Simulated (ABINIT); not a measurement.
Phonon calculation of SmP (part 1 of 3)

System: SmP (Fm-3m, 2 atoms in the cell).
Method: Kohn-Sham DFT of a periodic cell, PBEsol, JTH PAW PBE v2.0, spin-polarised (ABINIT 10.8.3).

The structure derives from an entry of the Crystallography Open Database.

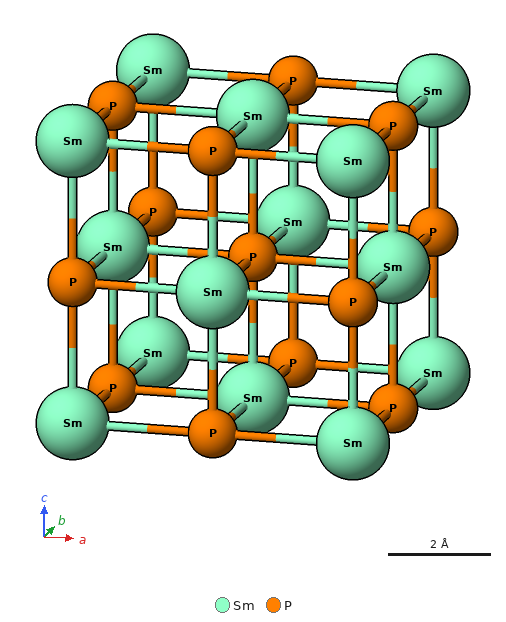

**Figure 1.** The structure (ball-and-stick view of the cell 4 times as large as that of the calculation, set on its symmetry axes, seen slightly off an axis).

Input
```
ndtset 2

pp_dirpath "./"
pseudos "Sm.GGA_PBE-JTH.xml, P.GGA_PBE-JTH.xml"

acell 4.0729350596 4.0729350596 4.0729350596 Angstrom
rprim
     0.0000000000     0.7071067812     0.7071067812
     0.7071067812     0.0000000000     0.7071067812
     0.7071067812     0.7071067812     0.0000000000
ntypat 2
znucl 62 15
natom 2
typat 1 2
xred
            0.0            0.0            0.0
            1/2            1/2            1/2

ecut 15.0
pawecutdg 30.0
pawxcdev 0

ngkpt 4 4 4
nshiftk 4
shiftk
     0.5000000000     0.5000000000     0.5000000000
     0.5000000000     0.0000000000     0.0000000000
     0.0000000000     0.5000000000     0.0000000000
     0.0000000000     0.0000000000     0.5000000000

ixc -116133

nband 23
occopt 3
tsmear 0.00183747

nsppol 2
spinat
     0.0000000000     0.0000000000     5.0000000000
     0.0000000000     0.0000000000     0.0000000000

nstep 80

prteig 0
prtebands 0
prtwf 0
prtden 0
prtpot 0

kptopt1 1
tolvrs1 1.0e-11
prtwf1 1
tolwfr1 1.0e-14
nbdbuf1 4
nline1 6

rfphon2 1
rfatpol2 1 2
rfdir2 1 1 1
getwfk2 1
kptopt2 2
nqpt2 1
qpt2 0.0 0.0 0.0
tolvrs2 1.0e-9
```

File mrgddb.in
```
merged_DDB
SmP
2
runo_DS1_DDB
runo_DS2_DDB
```

File anaddb.abi
```
ddb_filepath "merged_DDB"
output_file "anaddb.abo"
outdata_prefix "ana"
asr 1
chneut 0
dipdip 0
dieflag 0
enunit 0
eivec 1
nph1l 1
qph1l 0.0 0.0 0.0 1.0
```

Machine: 1 thread of Arm Neoverse V1, 24 GiB of memory available, shared host.

Launch command:
```bash
abinit run.abi > log 2>&1
mrgddb < mrgddb.in > mrgddb.log 2>&1
anaddb anaddb.abi > anaddb.log 2>&1
```

What the program printed
```
.Version 10.8.3 of ABINIT
 DATASET    1 : space group Fm -3 m (#225); Bravais cF (face-center cubic)
================================================================================
 Values of the parameters that define the memory need for DATASET  1.
     intxc =       0    ionmov =       0      iscf =      17    lmnmax =      32
     lnmax =       8     mgfft =      30  mpssoang =       4    mqgrid =    3001
     natom =       2  nloc_mem =       2    nspden =       2   nspinor =       1
    nsppol =       2      nsym =      48    n1xccc =       1    ntypat =       2
    occopt =       3   xclevel =       2
       mpw =         911          nfft =       27000          nkpt =          10
 PAW method is used; the additional fine FFT grid is defined by:
   mgfftf=        40    nfftf =     64000
================================================================================
================================================================================

 DATASET    2 : space group Fm -3 m (#225); Bravais cF (face-center cubic)
================================================================================
 Values of the parameters that define the memory need for DATASET  2 (RF).
     intxc =       0      iscf =       7    lmnmax =      32     lnmax =       8
     mgfft =      30  mpssoang =       4    mqgrid =    3001     natom =       2
  nloc_mem =       2    nspden =       2   nspinor =       1    nsppol =       2
      nsym =      48    n1xccc =       1    ntypat =       2    occopt =       3
   xclevel =       2
      nfft =       27000          nkpt =         128
================================================================================
================================================================================

--------------------------------------------------------------------------------
------------- Echo of variables that govern the present computation ------------
--------------------------------------------------------------------------------
 -outvars: echo values of preprocessed input variables --------
            acell      7.6967317913E+00  7.6967317913E+00  7.6967317913E+00 Bohr
              amu      1.50360000E+02  3.09737620E+01
             ecut      1.50000000E+01 Hartree
           getwfk1          0
           getwfk2          1
             iscf1         17
             iscf2          7
              ixc     -116133
           jdtset        1    2
                       outvar_i_n : Printing only first  50 k-points.
           kptopt1          1
           kptopt2          2
         kptrlatt        4   -4    4     -4    4    4     -4   -4    4
          kptrlen      4.35392899E+01
            natom           2
            nband1         23
            nband2         23
           nbdbuf1          4
           nbdbuf2          2
           ndtset           2
            ngfft          30      30      30
          ngfftdg          40      40      40
             nkpt1         10
             nkpt2        128
            nline1          6
            nline2          4
             nqpt1          0
             nqpt2          1
           nspden           2
           nsppol           2
            nstep          80
             nsym          48
           ntypat           2
                       prtocc : prtvol=0, do not print more k-points.
                       1.000000  1.000000  1.000000  1.000000  1.000000  1.000000
                       1.000000  1.000000  1.000000  1.000000  1.000000  0.000000
                       0.000000  0.000000  0.000000  0.000000  0.000000  0.000000
                       0.000000  0.000000  0.000000  0.000000  0.000000
                       1.000000  1.000000  1.000000  1.000000  1.000000  1.000000
                       1.000000  1.000000  1.000000  1.000000  1.000000  0.000000
                       0.000000  0.000000  0.000000  0.000000  0.000000  0.000000
                       0.000000  0.000000  0.000000  0.000000  0.000000
                       1.000000  1.000000  1.000000  1.000000  1.000000  1.000000
                       1.000000  1.000000  1.000000  1.000000  1.000000  0.000000
                       0.000000  0.000000  0.000000  0.000000  0.000000  0.000000
                       0.000000  0.000000  0.000000  0.000000  0.000000
                       1.000000  1.000000  1.000000  1.000000  1.000000  1.000000
                       1.000000  1.000000  1.000000  1.000000  1.000000  0.000000
                       0.000000  0.000000  0.000000  0.000000  0.000000  0.000000
                       0.000000  0.000000  0.000000  0.000000  0.000000
                       1.000000  1.000000  1.000000  1.000000  1.000000  1.000000
                       1.000000  1.000000  1.000000  1.000000  1.000000  0.000000
                       0.000000  0.000000  0.000000  0.000000  0.000000  0.000000
                       0.000000  0.000000  0.000000  0.000000  0.000000
                       1.000000  1.000000  1.000000  1.000000  1.000000  1.000000
                       1.000000  1.000000  1.000000  1.000000  1.000000  0.000000
                       0.000000  0.000000  0.000000  0.000000  0.000000  0.000000
                       0.000000  0.000000  0.000000  0.000000  0.000000
                       1.000000  1.000000  1.000000  1.000000  1.000000  1.000000
                       1.000000  1.000000  1.000000  1.000000  1.000000  0.000000
                       0.000000  0.000000  0.000000  0.000000  0.000000  0.000000
                       0.000000  0.000000  0.000000  0.000000  0.000000
                       1.000000  1.000000  1.000000  1.000000  1.000000  1.000000
                       1.000000  1.000000  1.000000  1.000000  1.000000  0.000000
                       0.000000  0.000000  0.000000  0.000000  0.000000  0.000000
                       0.000000  0.000000  0.000000  0.000000  0.000000
                       1.000000  1.000000  1.000000  1.000000  1.000000  1.000000
                       1.000000  1.000000  1.000000  1.000000  1.000000  0.000000
                       0.000000  0.000000  0.000000  0.000000  0.000000  0.000000
                       0.000000  0.000000  0.000000  0.000000  0.000000
                       1.000000  1.000000  1.000000  1.000000  1.000000  1.000000
                       1.000000  1.000000  1.000000  1.000000  1.000000  0.000000
                       0.000000  0.000000  0.000000  0.000000  0.000000  0.000000
                       0.000000  0.000000  0.000000  0.000000  0.000000
                       1.000000  1.000000  1.000000  1.000000  1.000000  1.000000
                       1.000000  1.000000  1.000000  1.000000  1.000000  0.000000
                       0.000000  0.000000  0.000000  0.000000  0.000000  0.000000
                       0.000000  0.000000  0.000000  0.000000  0.000000
                       1.000000  1.000000  1.000000  1.000000  1.000000  1.000000
                       1.000000  1.000000  1.000000  1.000000  1.000000  0.000000
                       0.000000  0.000000  0.000000  0.000000  0.000000  0.000000
                       0.000000  0.000000  0.000000  0.000000  0.000000
                       1.000000  1.000000  1.000000  1.000000  1.000000  1.000000
                       1.000000  1.000000  1.000000  1.000000  1.000000  0.000000
                       0.000000  0.000000  0.000000  0.000000  0.000000  0.000000
                       0.000000  0.000000  0.000000  0.000000  0.000000
                       1.000000  1.000000  1.000000  1.000000  1.000000  1.000000
                       1.000000  1.000000  1.000000  1.000000  1.000000  0.000000
                       0.000000  0.000000  0.000000  0.000000  0.000000  0.000000
                       0.000000  0.000000  0.000000  0.000000  0.000000
                       1.000000  1.000000  1.000000  1.000000  1.000000  1.000000
                       1.000000  1.000000  1.000000  1.000000  1.000000  0.000000
                       0.000000  0.000000  0.000000  0.000000  0.000000  0.000000
                       0.000000  0.000000  0.000000  0.000000  0.000000
                       1.000000  1.000000  1.000000  1.000000  1.000000  1.000000
                       1.000000  1.000000  1.000000  1.000000  1.000000  0.000000
                       0.000000  0.000000  0.000000  0.000000  0.000000  0.000000
                       0.000000  0.000000  0.000000  0.000000  0.000000
                       1.000000  1.000000  1.000000  1.000000  1.000000  1.000000
                       1.000000  1.000000  1.000000  1.000000  1.000000  0.000000
                       0.000000  0.000000  0.000000  0.000000  0.000000  0.000000
                       0.000000  0.000000  0.000000  0.000000  0.000000
                       1.000000  1.000000  1.000000  1.000000  1.000000  1.000000
                       1.000000  1.000000  1.000000  1.000000  1.000000  0.000000
                       0.000000  0.000000  0.000000  0.000000  0.000000  0.000000
                       0.000000  0.000000  0.000000  0.000000  0.000000
                       1.000000  1.000000  1.000000  1.000000  1.000000  1.000000
                       1.000000  1.000000  1.000000  1.000000  1.000000  0.000000
                       0.000000  0.000000  0.000000  0.000000  0.000000  0.000000
                       0.000000  0.000000  0.000000  0.000000  0.000000
                       1.000000  1.000000  1.000000  1.000000  1.000000  1.000000
                       1.000000  1.000000  1.000000  1.000000  1.000000  0.000000
                       0.000000  0.000000  0.000000  0.000000  0.000000  0.000000
                       0.000000  0.000000  0.000000  0.000000  0.000000
                       1.000000  1.000000  1.000000  1.000000  1.000000  1.000000
                       1.000000  1.000000  1.000000  1.000000  1.000000  0.000000
                       0.000000  0.000000  0.000000  0.000000  0.000000  0.000000
                       0.000000  0.000000  0.000000  0.000000  0.000000
                       1.000000  1.000000  1.000000  1.000000  1.000000  1.000000
                       1.000000  1.000000  1.000000  1.000000  1.000000  0.000000
                       0.000000  0.000000  0.000000  0.000000  0.000000  0.000000
                       0.000000  0.000000  0.000000  0.000000  0.000000
                       1.000000  1.000000  1.000000  1.000000  1.000000  1.000000
                       1.000000  1.000000  1.000000  1.000000  1.000000  0.000000
                       0.000000  0.000000  0.000000  0.000000  0.000000  0.000000
                       0.000000  0.000000  0.000000  0.000000  0.000000
                       1.000000  1.000000  1.000000  1.000000  1.000000  1.000000
                       1.000000  1.000000  1.000000  1.000000  1.000000  0.000000
                       0.000000  0.000000  0.000000  0.000000  0.000000  0.000000
                       0.000000  0.000000  0.000000  0.000000  0.000000
                       1.000000  1.000000  1.000000  1.000000  1.000000  1.000000
                       1.000000  1.000000  1.000000  1.000000  1.000000  0.000000
                       0.000000  0.000000  0.000000  0.000000  0.000000  0.000000
                       0.000000  0.000000  0.000000  0.000000  0.000000
                       1.000000  1.000000  1.000000  1.000000  1.000000  1.000000
                       1.000000  1.000000  1.000000  1.000000  1.000000  0.000000
                       0.000000  0.000000  0.000000  0.000000  0.000000  0.000000
                       0.000000  0.000000  0.000000  0.000000  0.000000
                       1.000000  1.000000  1.000000  1.000000  1.000000  1.000000
                       1.000000  1.000000  1.000000  1.000000  1.000000  0.000000
                       0.000000  0.000000  0.000000  0.000000  0.000000  0.000000
                       0.000000  0.000000  0.000000  0.000000  0.000000
                       1.000000  1.000000  1.000000  1.000000  1.000000  1.000000
                       1.000000  1.000000  1.000000  1.000000  1.000000  0.000000
                       0.000000  0.000000  0.000000  0.000000  0.000000  0.000000
                       0.000000  0.000000  0.000000  0.000000  0.000000
                       1.000000  1.000000  1.000000  1.000000  1.000000  1.000000
                       1.000000  1.000000  1.000000  1.000000  1.000000  0.000000
                       0.000000  0.000000  0.000000  0.000000  0.000000  0.000000
                       0.000000  0.000000  0.000000  0.000000  0.000000
                       1.000000  1.000000  1.000000  1.000000  1.000000  1.000000
                       1.000000  1.000000  1.000000  1.000000  1.000000  0.000000
                       0.000000  0.000000  0.000000  0.000000  0.000000  0.000000
                       0.000000  0.000000  0.000000  0.000000  0.000000
                       1.000000  1.000000  1.000000  1.000000  1.000000  1.000000
                       1.000000  1.000000  1.000000  1.000000  1.000000  0.000000
                       0.000000  0.000000  0.000000  0.000000  0.000000  0.000000
                       0.000000  0.000000  0.000000  0.000000  0.000000
                       1.000000  1.000000  1.000000  1.000000  1.000000  1.000000
                       1.000000  1.000000  1.000000  1.000000  1.000000  0.000000
                       0.000000  0.000000  0.000000  0.000000  0.000000  0.000000
                       0.000000  0.000000  0.000000  0.000000  0.000000
                       1.000000  1.000000  1.000000  1.000000  1.000000  1.000000
                       1.000000  1.000000  1.000000  1.000000  1.000000  0.000000
                       0.000000  0.000000  0.000000  0.000000  0.000000  0.000000
                       0.000000  0.000000  0.000000  0.000000  0.000000
                       1.000000  1.000000  1.000000  1.000000  1.000000  1.000000
                       1.000000  1.000000  1.000000  1.000000  1.000000  0.000000
                       0.000000  0.000000  0.000000  0.000000  0.000000  0.000000
                       0.000000  0.000000  0.000000  0.000000  0.000000
                       1.000000  1.000000  1.000000  1.000000  1.000000  1.000000
                       1.000000  1.000000  1.000000  1.000000  1.000000  0.000000
                       0.000000  0.000000  0.000000  0.000000  0.000000  0.000000
                       0.000000  0.000000  0.000000  0.000000  0.000000
                       1.000000  1.000000  1.000000  1.000000  1.000000  1.000000
                       1.000000  1.000000  1.000000  1.000000  1.000000  0.000000
                       0.000000  0.000000  0.000000  0.000000  0.000000  0.000000
                       0.000000  0.000000  0.000000  0.000000  0.000000
                       1.000000  1.000000  1.000000  1.000000  1.000000  1.000000
                       1.000000  1.000000  1.000000  1.000000  1.000000  0.000000
                       0.000000  0.000000  0.000000  0.000000  0.000000  0.000000
                       0.000000  0.000000  0.000000  0.000000  0.000000
                       1.000000  1.000000  1.000000  1.000000  1.000000  1.000000
                       1.000000  1.000000  1.000000  1.000000  1.000000  0.000000
                       0.000000  0.000000  0.000000  0.000000  0.000000  0.000000
                       0.000000  0.000000  0.000000  0.000000  0.000000
                       1.000000  1.000000  1.000000  1.000000  1.000000  1.000000
                       1.000000  1.000000  1.000000  1.000000  1.000000  0.000000
                       0.000000  0.000000  0.000000  0.000000  0.000000  0.000000
                       0.000000  0.000000  0.000000  0.000000  0.000000
                       1.000000  1.000000  1.000000  1.000000  1.000000  1.000000
                       1.000000  1.000000  1.000000  1.000000  1.000000  0.000000
                       0.000000  0.000000  0.000000  0.000000  0.000000  0.000000
                       0.000000  0.000000  0.000000  0.000000  0.000000
                       1.000000  1.000000  1.000000  1.000000  1.000000  1.000000
                       1.000000  1.000000  1.000000  1.000000  1.000000  0.000000
                       0.000000  0.000000  0.000000  0.000000  0.000000  0.000000
                       0.000000  0.000000  0.000000  0.000000  0.000000
                       1.000000  1.000000  1.000000  1.000000  1.000000  1.000000
                       1.000000  1.000000  1.000000  1.000000  1.000000  0.000000
                       0.000000  0.000000  0.000000  0.000000  0.000000  0.000000
                       0.000000  0.000000  0.000000  0.000000  0.000000
                       1.000000  1.000000  1.000000  1.000000  1.000000  1.000000
                       1.000000  1.000000  1.000000  1.000000  1.000000  0.000000
                       0.000000  0.000000  0.000000  0.000000  0.000000  0.000000
```

The PBEsol phonon run behind this took 9.5 min of wall time on one thread of Arm Neoverse V1. The machine was shared with other jobs, which can slow a run.
